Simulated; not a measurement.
# BCl2Et (C2H5BCl2): single points with varied inputs

Aim: run BCl2Et (C2H5BCl2) under a spread of inputs, and see what each costs and gives.

Program: an electronic-structure code, Gaussian basis. Level of theory: the settings change from run to run. These are calculated values, not measurements.

## 1. The relaxed structure

The geometry comes from an earlier relaxation with r2SCAN-D4/def2-SVP; it is a stationary point, not always the lowest conformer.

10 atoms, charge 0, spin multiplicity 1.

Atoms are counted from 1 here; the program's logs count them from 0.

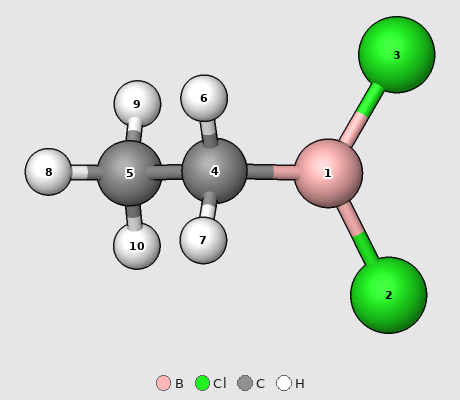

The structure; boron pink, chlorine green, carbon grey, hydrogen white; atoms are numbered from 1 in the order of the file.

## 2. BLYP/STO-3G

This run has D3(BJ) dispersion, the search for lower states set to full.

in.yaml reads:

```yaml
crystal:
  periodic: [false, false, false]
  atoms:
    - {symbol: B, position_ang: [0.580442, 1.101343, 0.578905]}
    - {symbol: Cl, position_ang: [2.342646, 1.124543, 0.546425]}
    - {symbol: Cl, position_ang: [-0.262968, 2.644671, 0.472528]}
    - {symbol: C, position_ang: [-0.202162, -0.249294, 0.602360]}
    - {symbol: C, position_ang: [-0.369521, -0.776250, -0.837824]}
    - {symbol: H, position_ang: [-1.194673, -0.110641, 1.062037]}
    - {symbol: H, position_ang: [0.346714, -0.994844, 1.202159]}
    - {symbol: H, position_ang: [-0.916862, -1.731556, -0.847079]}
    - {symbol: H, position_ang: [-0.931273, -0.063211, -1.462053]}
    - {symbol: H, position_ang: [0.607658, -0.944772, -1.317457]}
basis:
  gaussian: {orbitals: STO-3G}
hamiltonian: {xc: {name: BLYP}, dispersion: d3bj}
scf: {lower_state_search: full}
```

The run is started by

```bash
$ dft run in.yaml --threads 4 --pin off --events-out ev --progress --plain --max-ram 3916MiB
```

Output:

```text
Functional definition: BLYP
  name "BLYP"
  cite "Becke, Phys. Rev. A 38, 3098 (1988) doi:10.1103/PhysRevA.38.3098"
  cite "Lee, Yang & Parr, Phys. Rev. B 37, 785 (1988) doi:10.1103/PhysRevB.37.785"
  parameter beta = 0.0042
  parameter a = 0.04918
  parameter b = 0.132
  parameter c = 0.2533
  parameter d = 0.349
  exchange = b88_x(beta = beta)
  correlation = lyp_c(a = a, b = b, c = c, d = d)
474 factors; integrals over basis functions are off by at most 8.1e-5 eV
mean field evaluation 1: about -27566.4124 eV, gradient 2.1e1 eV
mean field evaluation 2: about -27566.3224 eV, gradient 2.1e1 eV
mean field evaluation 4: about -27568.0571 eV, gradient 1.7e0 eV
mean field evaluation 8: about -27568.0653 eV, gradient 1.4e-2 eV
mean field -27568.06528076 eV, -1013.1077127621 hartree, gradient 2.7e-5 eV, S^2 0.000000; 0 other end points of the search recorded, 0 dependent functions left out
reference -27568.06554876 eV, -1013.1077226108 hartree; 28, 28 occupied and 10, 10 virtual orbitals, 474 factors
Total energy: -27568.58907064 eV, -1013.1269616851 hartree
```

It took 0.91 s on 4 threads of Intel Xeon at 2.50GHz, shared host.

## 3. LC-wPBE/def2-mTZVPP

Set apart from the defaults: unrestricted orbitals.

Changes to in.yaml since step 2:

```diff
@@ -14,4 +14,6 @@
 basis:
-  gaussian: {orbitals: STO-3G}
-hamiltonian: {xc: {name: BLYP}, dispersion: d3bj}
-scf: {lower_state_search: full}
+  gaussian: {orbitals: def2-mTZVPP}
+magnetization: {spin_polarized: true, initial_magnetization: 0}
+hamiltonian: {xc: {name: LC-wPBE}}
+scf: {omitted_lower_state_checks: [starts]}
+output: {forces: true}
```

The command is unchanged.

Output, cut to the lines that bear on the results:

```text
Functional definition: LC-wPBE
  name "LC-wPBE"
  cite "Vydrov & Scuseria, J. Chem. Phys. 125, 234109 (2006) doi:10.1063/1.2409292"
  cite "Heyd & Scuseria, J. Chem. Phys. 120, 7274 (2004) doi:10.1063/1.1668634"
  cite "Ernzerhof & Perdew, J. Chem. Phys. 109, 3313 (1998) doi:10.1063/1.476928"
  cite "Perdew, Burke & Ernzerhof, Phys. Rev. Lett. 77, 3865 (1996) doi:10.1103/PhysRevLett.77.3865"
  parent pbe
[...]
1356 factors; their error is unknown
429 factors; integrals over basis functions are off by at most 2.5e-5 eV
[...]
mean field -27872.41505664 eV, -1024.2923607299 hartree, gradient 7.7e-6 eV, S^2 0.000000; 0 other end points of the search recorded, 0 dependent functions left out
[...]
reference -27872.41505664 eV, -1024.2923607302 hartree; 28, 28 occupied and 108, 108 virtual orbitals, 1356 factors
Total energy: -27872.41505664 eV, -1024.2923607302 hartree
Atom 0 at     0.580442     1.101343     0.578905 Å, force     0.088994     0.144121    -0.085286 eV/Å
Atom 1 at     2.342646     1.124543     0.546425 Å, force    -0.375236     0.017801     0.027260 eV/Å
Atom 2 at    -0.262968     2.644671     0.472528 Å, force     0.196737    -0.319073     0.043512 eV/Å
Atom 3 at    -0.202162    -0.249294     0.602360 Å, force    -0.084620    -0.128803     0.160276 eV/Å
Atom 4 at    -0.369521    -0.776250    -0.837824 Å, force    -0.011269    -0.045248    -0.177436 eV/Å
Atom 5 at    -1.194673    -0.110641     1.062037 Å, force     0.308824    -0.037807    -0.151323 eV/Å
Atom 6 at     0.346714    -0.994844     1.202159 Å, force    -0.166259     0.234378    -0.193935 eV/Å
Atom 7 at    -0.916862    -1.731556    -0.847079 Å, force     0.176128     0.311480     0.035193 eV/Å
Atom 8 at    -0.931273    -0.063211    -1.462053 Å, force     0.157871    -0.215836     0.191948 eV/Å
Atom 9 at     0.607658    -0.944772    -1.317457 Å, force    -0.291169     0.038988     0.149790 eV/Å
Dipole moment:    -0.169779    -0.296171    -0.015817 e Å
Checks for a lower state left out: starts
```

Run time: 5.5 s. Hardware: 4 threads of Intel Xeon at 2.50GHz, shared host.

Largest force 0.377 eV/Å, dipole 1.64 D, ⟨S²⟩ 0.000.

## 4. wB97X-V/cc-pVDZ

Options: charge +1, multiplicity 2.

Changes to in.yaml since step 3:

```diff
@@ -14,6 +14,6 @@
 basis:
-  gaussian: {orbitals: def2-mTZVPP}
-magnetization: {spin_polarized: true, initial_magnetization: 0}
-hamiltonian: {xc: {name: LC-wPBE}}
+  gaussian: {orbitals: cc-pVDZ}
+total_charge: 1
+magnetization: {spin_polarized: true, initial_magnetization: 1}
+hamiltonian: {xc: {name: wB97X-V}}
 scf: {omitted_lower_state_checks: [starts]}
-output: {forces: true}
```

Launched as before.

Output, cut to the lines that bear on the results:

```text
Functional definition: wB97X-V
  name "wB97X-V"
  cite "Mardirossian & Head-Gordon, Phys. Chem. Chem. Phys. 16, 9904 (2014) doi:10.1039/C3CP54374A"
  cite "Becke, J. Chem. Phys. 107, 8554 (1997) doi:10.1063/1.475007"
  cite "Vydrov & Van Voorhis, J. Chem. Phys. 133, 244103 (2010) doi:10.1063/1.3521275"
[...]
      + integral(e_c_pw_opposite_spin*poly(b97_u_opposite, cos0, cos1)) + vv10(b, c)
[...]
997 factors; integrals over basis functions are off by at most 1.2e-3 eV
305 factors; integrals over basis functions are off by at most 5.0e-6 eV
[...]
mean field -27864.59675557 eV, -1024.0050434650 hartree, gradient 4.9e-6 eV, S^2 0.755719; 0 other end points of the search recorded, 0 dependent functions left out
reference -27864.59675405 eV, -1024.0050434093 hartree; 28, 27 occupied and 75, 76 virtual orbitals, 997 factors
Total energy: -27864.59675405 eV, -1024.0050434093 hartree
Checks for a lower state left out: starts
```

Run time: 22 s. Hardware: 4 threads of Intel Xeon at 2.50GHz, shared host.

⟨S²⟩ 0.756.

## 5. HF/aug-cc-pVDZ

This run has charge +1, multiplicity 2, atoms shaken by 0.15 Å, finite nuclei, a point charge of 1.00 e beside it.

in.yaml reads:

```yaml
crystal:
  periodic: [false, false, false]
  atoms:
    - {symbol: B, position_ang: [0.602878, 1.131407, 1.009786]}
    - {symbol: Cl, position_ang: [2.275988, 1.299139, 0.491472]}
    - {symbol: Cl, position_ang: [-0.421739, 2.633684, 0.418906]}
    - {symbol: C, position_ang: [-0.280108, -0.163555, 0.661964]}
    - {symbol: C, position_ang: [-0.547279, -0.596885, -0.846414]}
    - {symbol: H, position_ang: [-1.203836, 0.085008, 1.081015]}
    - {symbol: H, position_ang: [0.398380, -0.973716, 1.184541]}
    - {symbol: H, position_ang: [-0.998147, -1.883930, -0.985595]}
    - {symbol: H, position_ang: [-0.895776, -0.024513, -1.359136]}
    - {symbol: H, position_ang: [0.644064, -1.198900, -1.239086]}
basis:
  gaussian: {orbitals: aug-cc-pVDZ, nuclear_model: gaussian, point_charges: [{charge: 1.00, position_ang: [5.179, -0.128, -0.724]}]}
total_charge: 1
magnetization: {spin_polarized: true, initial_magnetization: 1}
hamiltonian: {xc: {name: HF}}
```

Launched as before.

Output:

```text
Functional definition: HF
  name "HF"
  cite "Fock, Z. Phys. 61, 126 (1930) doi:10.1007/BF01340294"
  parent pbe
  exchange = exact_x
  correlation = 0
2036 factors; their error is unknown
mean field evaluation 1: about -27798.8764 eV, gradient 2.5e1 eV
mean field evaluation 2: about -27802.3401 eV, gradient 1.1e1 eV
mean field evaluation 4: about -27803.0946 eV, gradient 1.2e0 eV
mean field evaluation 8: about -27803.2904 eV, gradient 6.2e-1 eV
mean field evaluation 16: about -27803.3338 eV, gradient 1.1e-1 eV
mean field evaluation 32: about -27803.9077 eV, gradient 1.1e-1 eV
mean field evaluation 64: about -27803.5012 eV, gradient 4.0e0 eV
mean field evaluation 96: about -27802.3955 eV, gradient 1.3e0 eV
mean field evaluation 128: about -27803.3304 eV, gradient 2.9e-1 eV
mean field -27804.10280657 eV, -1021.7819318437 hartree, gradient 1.4e-5 eV, S^2 0.772845; 3 other end points of the search recorded, 0 dependent functions left out
reference -27804.10280657 eV, -1021.7819318437 hartree; 28, 27 occupied and 140, 141 virtual orbitals, 2036 factors
Total energy: -27804.10280657 eV, -1021.7819318437 hartree
```

Wall time 30 s (4 threads of Intel Xeon at 2.50GHz, shared host); peak memory 0.91 GiB.

⟨S²⟩ 0.773.

## 6. The runs in one table

```
              level  charge  multiplicity              geometry  functions  energy (eV)    time
        BLYP/STO-3G       0             1               relaxed         38   -27568.589  0.91 s
LC-wPBE/def2-mTZVPP       0             1               relaxed        136   -27872.415   5.5 s
    wB97X-V/cc-pVDZ       1             2               relaxed        103   -27864.597    22 s
     HF/aug-cc-pVDZ       1             2  shaken, point charge        168   -27804.103    30 s
```

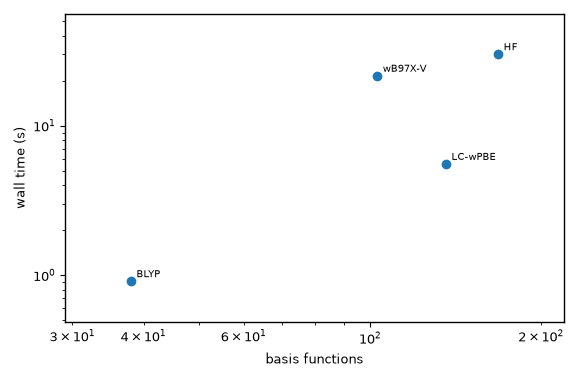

Wall time against the number of basis functions (shared host).

## 7. Summary of results

| quantity | value |
| --- | --- |
| runs | 4 |
| quickest | BLYP/STO-3G, 0.91 s |
| slowest | HF/aug-cc-pVDZ, 30 s |
| spread of total energies, same state and geometry | 303.8 eV |

Run time spans a factor of 33, from BLYP/STO-3G to HF/aug-cc-pVDZ. The jobs differ in tasks and options as well as level. The totals spread over 304 eV; they can't be compared across methods or bases. At the r2SCAN-D4/def2-SVP geometry and in the same state, runs without warnings or point charges leave forces up to 0.38 eV/Å (LC-wPBE/def2-mTZVPP).
